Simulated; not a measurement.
# Rb2NiO2: a test of stability by relaxation, part 3 of 4

The task, for Rb2NiO2: relax the cell and break the symmetry and see whether a relaxation comes back.

DFT PBE, scalar-relativistic, plane waves, PAW.

**5. The reference: the undisturbed cell on the scan's mesh**

File input.yaml:

```yaml
crystal:
  lattice:
    - [-2.1223142517, 2.1223142517, 6.5859173702]
    - [2.1223142517, -2.1223142517, 6.5859173702]
    - [2.1223142517, 2.1223142517, -6.5859173702]
  atoms:
    - { symbol: Rb, position: [0.34993989, 0.34993989, 0.0] }
    - { symbol: Rb, position: [0.65006011, 0.65006011, 0.0] }
    - { symbol: Ni, position: [0.0, 0.0, 0.0], spin: 1.3 }
    - { symbol: O, position: [0.1290141671, 0.1290141671, 0.0], spin: 0.34 }
    - { symbol: O, position: [0.8709858329, 0.8709858329, 0.0], spin: 0.34 }
basis:
  ecutwfc: 420
kpoints:
  mp_grid: { grid: [8, 8, 8] }
hamiltonian:
  xc: pbe
scf:
  occupations: { method: gaussian, width: 0.05 }
output:
  forces: true
  stress: true
  eigenvalues: true
  populations: true
magnetization:
  spin_polarized: true
```

The run is started by

```sh
$ dft run input.yaml --threads 1 --pin off --max-ram 2560MiB --backend cpu --events-out ev --progress --plain --runs-dir out
```

Log:

```text
Warning: RAYON_NUM_THREADS=1 ignored (pool sized by the plan → 1); use --threads N
basis.fft_grid_basis auto: the FFT boxes are laid along the combinations [[1, 0, 1], [0, 1, 1], [0, 0, 1]] of the cell's own vectors, 4.245, 4.245 and 7.238 Å long. The dense box has 30×30×50 points. Along the cell's own vectors, as sized, it would have 50×50×50, 2.78 times as many. Of the 16 symmetry operations that the crystal satisfies within crystal.symmetry.tolerance (time reversal apart; of a slab, those that keep its plane) the dense box along the cell's own vectors carries 16, and the one as laid loses 12 of those. basis.fft_grid_basis: typed keeps the cell's own vectors: state it where this run's energies or levels are differenced outside the engine with another run's, or held beside a run that keeps those vectors.
Engine: dft, aarch64-unknown-linux-gnu
Pseudopotentials: kind: paw
Pseudopotential: Rb, paw, valence charge 9, recommended cutoff 420 eV (normal), Rb.paw
Pseudopotential: Ni, paw, valence charge 18, recommended cutoff 420 eV (normal), Ni.paw
Pseudopotential: O, paw, valence charge 6, recommended cutoff 420 eV (normal), O.paw
Functional definition: PBE
  parameter kappa = 0.804
  parameter beta = 0.06672455060314922
  exchange = pbe_x(kappa = kappa, mu = beta*pi^2/3)
  correlation = pbe_c(beta = beta)
Crystal: 5 atoms, lattice volume = 118.658 Å³
Basis set: ecut = 420 eV, 2287 PW (Γ), FFT grids on a1+a3, a2+a3, a3, exchange–correlation on 60×60×100 points (8 copies of the dense FFT grid, shifted against one another)
Bands: 30, of which v1, the nominal top of the filled ones, is band 24 counted from 1 (23 counted from 0)
Symmetry: 16 space group operations
Space group: I4/mmm (ITA 139), of the structure as read, at distance tolerance 4.9e-5 Å
Magnetic group: BNS 139.531 (UNI 1191), of the structure as read, at distance tolerance 4.9e-5 Å
k-points: 59 of 512
Non-local potential: Rb, projectors of the file, l = 0: 3, l = 1: 2, l = 2: 2
Non-local potential: Ni, projectors of the file, l = 0: 3, l = 1: 2, l = 2: 3, l = 3: 1
Non-local potential: O, projectors of the file, l = 0: 2, l = 1: 2, l = 2: 1
PAW form: soft (Blöchl's): semilocal exchange-correlation on the pseudo side does not see the compensation charge
PAW one-centre angular grid: Rb, 110 points (default); XC on 64 Gauss nodes
PAW one-centre angular grid: Ni, 590 points (default); XC on 64 Gauss nodes
PAW one-centre angular grid: O, 110 points (default); XC on 64 Gauss nodes
Initial density: superposition of atomic densities (chi_scale 0.1, normalization cell, long waves kept (reshape's long-wave potential 0.04 eV rms))
Starting moments: Σ|m| = 1.98 μB on 3 of 5 sites
Initial wavefunctions: pseudopotential atomic-orbital guess
Functional: x = pbe(κ = 0.804, μ = 0.2195149727645171), c = pbe(β = 0.06672455060314922)
SCF iter   1: F=—  HF=-13510.394473 eV  |F-HF|=—  |Δ(HF+E_count)|=         —  Δρ=5.76e-2 (↑3.93e-2 ↓5.76e-2)  dr2=7.99e0  dr2_m=3.87e-1  M=2.000 μB ∫|m|=2.169 μB  β_m=0.30  ethr=3.10e-3  ⟨swp⟩=7.4  Hψ=16138  notcnv=0
Mixer restart at iter 1: flushing history
preconditioner: auto → Resta (q_TF=auto, 2.346 Å⁻¹)  ε∞=4.8  [insulator: Δε(μ)=0.479 eV  Ē_g=10.549 eV  σ=0.050 eV  W_gap=1.00  n_scr=32 (ndim 8)  ℏωp=20.5 eV  f_vac=0.000  D(μ)=0.00/eV (n_scr^D=0)  ε∞_Penn≈4.8]
spin=Collinear: Resta preconditioning applied to the charge; magnetization (m = ρ↑ − ρ↓) channel mixes plain (no charge-response kernel on spin).
SCF iter   2: F=—  HF=-13507.903847 eV  |F-HF|=—  |Δ(HF+E_count)|=    2.49e0  Δρ=3.34e-2 (↑1.72e-2 ↓3.34e-2)  dr2=1.81e0  dr2_m=2.02e-1  M=2.000 μB ∫|m|=2.186 μB  β_m=0.43  ethr=3.10e-3  ⟨swp⟩=3.0  Hψ=7668  notcnv=0  defer=147
SCF iter   3: F=—  HF=-13508.861736 eV  |F-HF|=—  |Δ(HF+E_count)|=   9.58e-1  Δρ=1.65e-2 (↑8.82e-3 ↓1.65e-2)  dr2=3.84e-1  dr2_m=6.25e-2  M=2.000 μB ∫|m|=2.220 μB  β_m=0.54  ethr=3.10e-3  ⟨swp⟩=3.5  Hψ=6976  notcnv=0  defer=147
SCF iter   4: F=—  HF=-13509.699808 eV  |F-HF|=—  |Δ(HF+E_count)|=   8.38e-1  Δρ=9.62e-3 (↑9.62e-3 ↓9.42e-3)  dr2=2.87e-1  dr2_m=1.24e-2  M=2.000 μB ∫|m|=2.222 μB  β_m=0.57  ethr=8.01e-4  ⟨swp⟩=3.0  Hψ=7911  notcnv=0  defer=147
SCF iter   5: F=—  HF=-13509.991892 eV  |F-HF|=—  |Δ(HF+E_count)|=   2.92e-1  Δρ=2.81e-3 (↑2.31e-3 ↓2.81e-3)  dr2=3.18e-2  dr2_m=1.63e-3  M=2.000 μB ∫|m|=2.243 μB  β_m=0.78  ethr=5.98e-4  ⟨swp⟩=3.4  Hψ=6358  notcnv=0  defer=147
SCF iter   6: F=—  HF=-13510.002032 eV  |F-HF|=—  |Δ(HF+E_count)|=   1.01e-2  Δρ=5.28e-4 (↑4.60e-4 ↓5.28e-4)  dr2=1.77e-3  dr2_m=2.11e-5  M=2.000 μB ∫|m|=2.249 μB  β_m=0.89  ethr=6.62e-5  ⟨swp⟩=3.2  Hψ=6577  notcnv=0  defer=153
SCF iter   7: F=—  HF=-13510.004414 eV  |F-HF|=—  |Δ(HF+E_count)|=   2.38e-3  Δρ=3.15e-4 (↑3.15e-4 ↓2.72e-4)  dr2=2.69e-4  dr2_m=2.95e-6  M=2.000 μB ∫|m|=2.251 μB  β_m=0.95  ethr=3.68e-6  ⟨swp⟩=2.0  Hψ=5978  notcnv=0  defer=153
SCF iter   8: F=—  HF=-13510.004603 eV  |F-HF|=—  |Δ(HF+E_count)|=   1.90e-4  Δρ=1.83e-4 (↑1.18e-4 ↓1.83e-4)  dr2=7.93e-5  dr2_m=1.91e-6  M=2.000 μB ∫|m|=2.251 μB  β_m=0.97  ethr=5.60e-7  ⟨swp⟩=2.0  Hψ=6192  notcnv=0  defer=153
SCF iter   9: F=—  HF=-13510.004548 eV  |F-HF|=—  |Δ(HF+E_count)|=   5.49e-5  Δρ=2.97e-5 (↑2.97e-5 ↓1.91e-5)  dr2=2.32e-6  dr2_m=6.57e-8  M=2.000 μB ∫|m|=2.251 μB  β_m=0.94  ethr=1.65e-7  ⟨swp⟩=2.0  Hψ=4323  notcnv=0  defer=153
SCF iter  10: F=—  HF=-13510.004550 eV  |F-HF|=—  |Δ(HF+E_count)|=   1.19e-6  Δρ=2.31e-5 (↑4.51e-6 ↓2.31e-5)  dr2=7.63e-7  dr2_m=1.18e-7  M=2.000 μB ∫|m|=2.251 μB  β_m=0.97  ethr=4.82e-9  ⟨swp⟩=2.1  Hψ=4989  notcnv=0  defer=153
SCF iter  11: F=—  HF=-13510.004550 eV  |F-HF|=—  |Δ(HF+E_count)|=   1.99e-7  Δρ=2.11e-6 (↑1.85e-6 ↓2.11e-6)  dr2=1.61e-8  dr2_m=8.16e-11  M=2.000 μB ∫|m|=2.251 μB  β_m=0.95  ethr=1.59e-9  ⟨swp⟩=2.0  Hψ=4700  notcnv=0  defer=153
SCF iter  12: F=-13510.004550 eV  HF=-13510.004550 eV  |F-HF|=1.47e-8  |Δ(HF+E_count)|=   1.95e-8  Δρ=2.81e-6 (↑1.43e-6 ↓2.81e-6)  dr2=1.65e-8  dr2_m=6.66e-10  M=2.000 μB ∫|m|=2.251 μB  ethr=3.36e-11  ⟨swp⟩=9.5  Hψ=17374  notcnv=0
SCF 1 converged in 12 iterations: F = -13510.004550 eV  dr2 = 1.65e-8
SCF converged after 12 iterations
Magnetization: 2.0000 μB (25.0000 up, 23.0000 down)
Absolute magnetization: 2.2506 μB (∫|ρ↑−ρ↓|, with the PAW one-centre terms)
Spin contamination: 0.0121 ħ² per cell (⟨S²⟩ above its minimum at these occupations)
Per-site moments (μB) at R_I (Å): [(0.002036540909715404, 1.2003738086761588), (0.0020365409097153485, 1.200373808676159), (1.1797775577864398, 0.7009832313872646), (0.30860172910632727, 0.7009832313872646), (0.30860172910632705, 0.7009832313872648)]
Free energy (F): -13510.004550 eV
Harris-Foulkes:  -13510.004550 eV  (|F-HF|=1.47e-8)
Internal energy: -13510.004550 eV  (E = F + TS)
E sigma→0 (E₀):  -13510.004550 eV
Fermi energy:    5.185115 eV
--- Per-component energies (eV) ---
  E_band       = -694.372206
  E_kinetic    = 1010.021915
  E_local      = -7812.383791  (includes V_loc(G=0)·N_el)
  E_nonlocal   = 1072.737162
  E_hartree    = 3131.504321
  E_xc         = -492.872151
  E_vxc        = -570.250230  (∫ρ·V_xc dr)
  E_paw        = -7174.704225  (= ΣΔE_a)
  E_vpaw       = -657.502714  (= ΣTr[D̂ρ^β])
  E_aug_tail   = 0.005384  (compensation charges beyond the density's cutoff)
  E_ewald      = -3244.313165
  E_smearing   = -0.000000  (= −TS)
  E_closure    = -0.000000  (closes the sum)
  Σ components = -13510.004550   (vs F -13510.004550, Δ=0.00e0)
--- Forces (eV/Å), atoms counted from 1 ---
  atom   1  Rb     0.00000000     0.00000000    -0.00273162
  atom   2  Rb    -0.00000000    -0.00000000     0.00273162
  atom   3  Ni     0.00000000    -0.00000000    -0.00000000
  atom   4  O     -0.00000000    -0.00000000     0.00438841
  atom   5  O      0.00000000     0.00000000    -0.00438841
  max |Σ_I F_I| component: 5.64e-18 eV/Å
--- Stress (GPa, compression-positive) ---
        0.015173      -0.000000       0.000000
       -0.000000       0.015173      -0.000000
        0.000000      -0.000000      -0.025832
  P = ⅓ Tr σ = 0.0015 GPa (0.015 kbar)
--- Band table (eV; the first three rows and the last of 118) ---
  k-point 0 ↑: bands = ["-99.2923", "-60.7100", "-59.0983", "-59.0983", "-21.3267", "-21.2493", "-12.5063", "-12.0386", "-5.8262", "-5.3854", "-5.3854", "-5.2298", "-5.2298", "-5.1845", "0.0433", "0.8292", "0.8292", "2.4655", "2.6866", "2.6866", "3.2916", "3.3648", "3.4180", "4.4545", "4.4545", "7.3090", "9.6470", "10.5614", "10.7538", "10.7649"]
  k-point 1 ↑: bands = ["-99.2923", "-60.7100", "-59.0984", "-59.0984", "-21.3172", "-21.2489", "-12.5162", "-12.0468", "-5.7965", "-5.4309", "-5.3461", "-5.2614", "-5.2416", "-5.1907", "0.0510", "0.7499", "0.8226", "2.4474", "2.4701", "2.6449", "3.3284", "3.4072", "3.4987", "4.3450", "4.4347", "7.5566", "9.9780", "10.3265", "10.6834", "11.1870"]
  k-point 2 ↑: bands = ["-99.2923", "-60.7100", "-59.0984", "-59.0984", "-21.2949", "-21.2483", "-12.5272", "-12.0521", "-5.7170", "-5.5389", "-5.3550", "-5.3432", "-5.3375", "-5.1916", "0.0628", "0.6550", "0.8124", "2.2597", "2.4841", "2.5763", "3.3775", "3.4019", "3.7444", "4.2425", "4.4045", "8.0840", "9.7110", "10.2287", "10.5094", "11.5912"]
  k-point 58 ↓: bands = ["-97.6799", "-58.6472", "-57.7906", "-57.7906", "-21.3076", "-21.2642", "-11.9633", "-11.4186", "-5.5590", "-5.4489", "-5.4002", "-5.4002", "-5.1964", "-5.1964", "0.4341", "2.1117", "2.1117", "2.7266", "3.4075", "3.4075", "3.4397", "4.0874", "4.2632", "6.0164", "6.0164", "8.7127", "9.1560", "9.4050", "10.7435", "10.7435"]
--- Löwdin populations: 5 sites ---
  site symbol       q [e]    m [muB]
     0     Rb      8.2178    -0.0094
     1     Rb      8.2178    -0.0094
     2     Ni     17.3483     1.1433
     3      O      6.9576     0.4484
     4      O      6.9576     0.4484
  spilling = 0.006270 (of n_electrons = 48.000000)
```

Run time: 30 s. Hardware: 1 thread of Arm Neoverse V2, shared host; peak memory 0.57 GiB.

Site by site:

| atom | moment in the atom's sphere (μB) | Löwdin electrons |
| --- | --- | --- |
| Rb1 | 0.00 | 8.22 |
| Rb2 | 0.00 | 8.22 |
| Ni3 | 1.18 | 17.35 |
| O4 | 0.31 | 6.96 |
| O5 | 0.31 | 6.96 |

The Löwdin counts miss 0.30 of the 48 electrons, which the atomic orbitals do not span, so they are no charges.

Reference values: F = -13510.0045 eV; pressure 0.00 GPa; largest force 0.004 eV/Å; gap on the mesh 1.09 eV.

**6. The disturbance**

Atom 2 moved 0.15 Å. Displacements in the unstrained cell, with the mean shift removed:

| atom | ux (Å) | uy (Å) | uz (Å) |
| --- | --- | --- | --- |
| Rb1 | -0.013 | -0.017 | 0.021 |
| Rb2 | 0.051 | 0.070 | -0.083 |
| Ni3 | -0.013 | -0.017 | 0.021 |
| O4 | -0.013 | -0.017 | 0.021 |
| O5 | -0.013 | -0.017 | 0.021 |

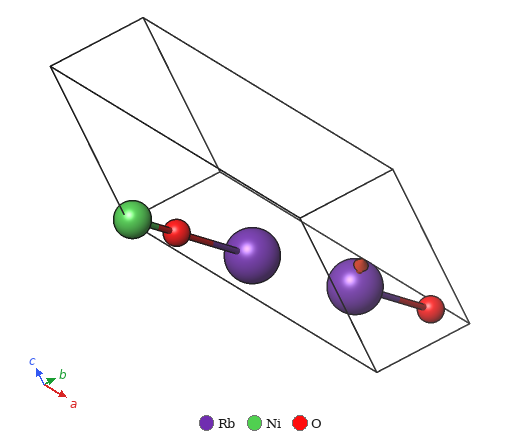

The displacements as arrows, enlarged. Each atom of the cell is drawn once.

**7. Single point of the disturbed structure**

File input.yaml:

```yaml
crystal:
  lattice:
    - [-2.1223142517, 2.1223142517, 6.5859173702]
    - [2.1223142517, -2.1223142517, 6.5859173702]
    - [2.1223142517, 2.1223142517, -6.5859173702]
  atoms:
    - { symbol: Rb, position: [0.3474212576, 0.3484993027, -0.0071188095] }
    - { symbol: Rb, position: [0.6601346397, 0.6558224591, 0.0284752378] }
    - { symbol: Ni, position: [-0.0025186324, -0.0014405873, -0.0071188095], spin: 1.3 }
    - { symbol: O, position: [0.1264955347, 0.1275735798, -0.0071188095], spin: 0.34 }
    - { symbol: O, position: [0.8684672005, 0.8695452456, -0.0071188095], spin: 0.34 }
basis:
  ecutwfc: 420
kpoints:
  mp_grid: { grid: [8, 8, 8] }
hamiltonian:
  xc: pbe
scf:
  occupations: { method: gaussian, width: 0.05 }
output:
  forces: true
  stress: true
  eigenvalues: true
  populations: true
magnetization:
  spin_polarized: true
```

The run is started by

```sh
$ dft run input.yaml --threads 1 --pin off --max-ram 2560MiB --backend cpu --events-out ev --progress --plain --runs-dir out
```

Log:

```text
Warning: RAYON_NUM_THREADS=1 ignored (pool sized by the plan → 1); use --threads N
basis.fft_grid_basis auto: the FFT boxes are laid along the combinations [[1, 0, 1], [0, 1, 1], [0, 0, 1]] of the cell's own vectors, 4.245, 4.245 and 7.238 Å long. The dense box has 30×30×50 points. Along the cell's own vectors, as sized, it would have 50×50×50, 2.78 times as many. basis.fft_grid_basis: typed keeps the cell's own vectors: state it where this run's energies or levels are differenced outside the engine with another run's, or held beside a run that keeps those vectors.
Engine: dft, aarch64-unknown-linux-gnu
Pseudopotentials: kind: paw
Pseudopotential: Rb, paw, valence charge 9, recommended cutoff 420 eV (normal), Rb.paw
Pseudopotential: Ni, paw, valence charge 18, recommended cutoff 420 eV (normal), Ni.paw
Pseudopotential: O, paw, valence charge 6, recommended cutoff 420 eV (normal), O.paw
Functional definition: PBE
  parameter kappa = 0.804
  parameter beta = 0.06672455060314922
  exchange = pbe_x(kappa = kappa, mu = beta*pi^2/3)
  correlation = pbe_c(beta = beta)
Crystal: 5 atoms, lattice volume = 118.658 Å³
Basis set: ecut = 420 eV, 2287 PW (Γ), FFT grids on a1+a3, a2+a3, a3, exchange–correlation on 60×60×100 points (8 copies of the dense FFT grid, shifted against one another)
Bands: 30, of which v1, the nominal top of the filled ones, is band 24 counted from 1 (23 counted from 0)
Symmetry: 1 space group operations
Space group: P1 (ITA 1), of the structure as read, at distance tolerance 4.9e-5 Å
Magnetic group: BNS 1.1 (UNI 1), of the structure as read, at distance tolerance 4.9e-5 Å
k-points: 260 of 512 (time reversal used)
Non-local potential: Rb, projectors of the file, l = 0: 3, l = 1: 2, l = 2: 2
Non-local potential: Ni, projectors of the file, l = 0: 3, l = 1: 2, l = 2: 3, l = 3: 1
Non-local potential: O, projectors of the file, l = 0: 2, l = 1: 2, l = 2: 1
PAW form: soft (Blöchl's): semilocal exchange-correlation on the pseudo side does not see the compensation charge
PAW one-centre angular grid: Rb, 110 points (default); XC on 64 Gauss nodes
PAW one-centre angular grid: Ni, 590 points (default); XC on 64 Gauss nodes
PAW one-centre angular grid: O, 110 points (default); XC on 64 Gauss nodes
Initial density: superposition of atomic densities (chi_scale 0.1, normalization cell, long waves kept (reshape's long-wave potential 0.03 eV rms))
Starting moments: Σ|m| = 1.98 μB on 3 of 5 sites
Initial wavefunctions: pseudopotential atomic-orbital guess
Functional: x = pbe(κ = 0.804, μ = 0.2195149727645171), c = pbe(β = 0.06672455060314922)
SCF iter   1: F=—  HF=-13510.406119 eV  |F-HF|=—  |Δ(HF+E_count)|=         —  Δρ=5.77e-2 (↑3.93e-2 ↓5.77e-2)  dr2=8.10e0  dr2_m=3.78e-1  M=2.000 μB ∫|m|=2.172 μB  β_m=0.30  ethr=3.10e-3  ⟨swp⟩=7.3  Hψ=71016  notcnv=0
Mixer restart at iter 1: flushing history
preconditioner: auto → Resta (q_TF=auto, 2.346 Å⁻¹)  ε∞=4.8  [insulator: Δε(μ)=0.487 eV  Ē_g=10.552 eV  σ=0.050 eV  W_gap=1.00  n_scr=32 (ndim 8)  ℏωp=20.5 eV  f_vac=0.000  D(μ)=0.00/eV (n_scr^D=0)  ε∞_Penn≈4.8]
spin=Collinear: Resta preconditioning applied to the charge; magnetization (m = ρ↑ − ρ↓) channel mixes plain (no charge-response kernel on spin).
SCF iter   2: F=—  HF=-13507.901655 eV  |F-HF|=—  |Δ(HF+E_count)|=    2.50e0  Δρ=3.34e-2 (↑1.69e-2 ↓3.34e-2)  dr2=1.84e0  dr2_m=2.01e-1  M=2.000 μB ∫|m|=2.189 μB  β_m=0.43  ethr=3.10e-3  ⟨swp⟩=3.0  Hψ=33943  notcnv=0  defer=609
SCF iter   3: F=—  HF=-13508.831944 eV  |F-HF|=—  |Δ(HF+E_count)|=   9.30e-1  Δρ=1.60e-2 (↑8.92e-3 ↓1.60e-2)  dr2=3.64e-1  dr2_m=6.02e-2  M=2.000 μB ∫|m|=2.222 μB  β_m=0.55  ethr=3.10e-3  ⟨swp⟩=3.5  Hψ=30794  notcnv=0  defer=609
SCF iter   4: F=—  HF=-13509.673339 eV  |F-HF|=—  |Δ(HF+E_count)|=   8.41e-1  Δρ=9.49e-3 (↑9.49e-3 ↓9.21e-3)  dr2=2.76e-1  dr2_m=1.24e-2  M=2.000 μB ∫|m|=2.224 μB  β_m=0.59  ethr=7.58e-4  ⟨swp⟩=3.0  Hψ=35746  notcnv=0  defer=633
SCF iter   5: F=—  HF=-13509.972101 eV  |F-HF|=—  |Δ(HF+E_count)|=   2.99e-1  Δρ=2.90e-3 (↑2.17e-3 ↓2.90e-3)  dr2=3.02e-2  dr2_m=1.81e-3  M=2.000 μB ∫|m|=2.245 μB  β_m=0.80  ethr=5.76e-4  ⟨swp⟩=3.5  Hψ=27987  notcnv=0  defer=633
SCF iter   6: F=—  HF=-13509.983170 eV  |F-HF|=—  |Δ(HF+E_count)|=   1.11e-2  Δρ=5.01e-4 (↑4.57e-4 ↓5.01e-4)  dr2=1.68e-3  dr2_m=1.29e-5  M=2.000 μB ∫|m|=2.251 μB  β_m=0.90  ethr=6.28e-5  ⟨swp⟩=3.3  Hψ=30255  notcnv=0  defer=663
Error: SIGTERM received: cancelled by the caller after 6 completed SCF iterations
```

It took 1.7 min on 1 thread of Arm Neoverse V2, shared host.

It was stopped at the time limit.

**8. The disturbance**

Cell sheared at random, sigma 0.1, atoms nudged by 0.01 Å. Displacements in the unstrained cell, with the mean shift removed:

```
atom  ux (Å)  uy (Å)  uz (Å)
 Rb1  -0.005  -0.009   0.008
 Rb2   0.007   0.003   0.001
 Ni3  -0.003   0.011  -0.009
  O4  -0.005  -0.007   0.009
  O5   0.006   0.002  -0.009
```

Strain (xx, yy, zz, yz, xz, xy; engineering shear): (0.1448, -0.1312, -0.0135, -0.2119, 0.0248, 0.0829).

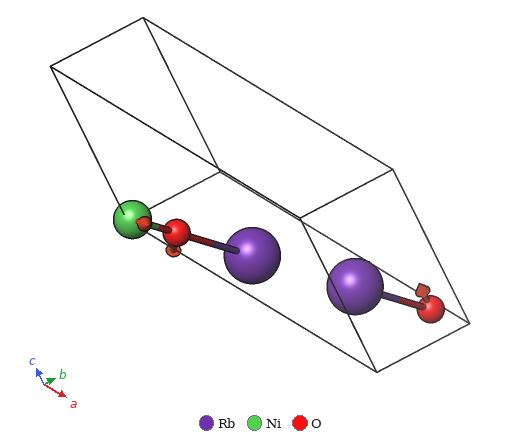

The displacements as arrows, enlarged. Each atom of the cell is drawn once.

(Continued in part 4 of 4.)
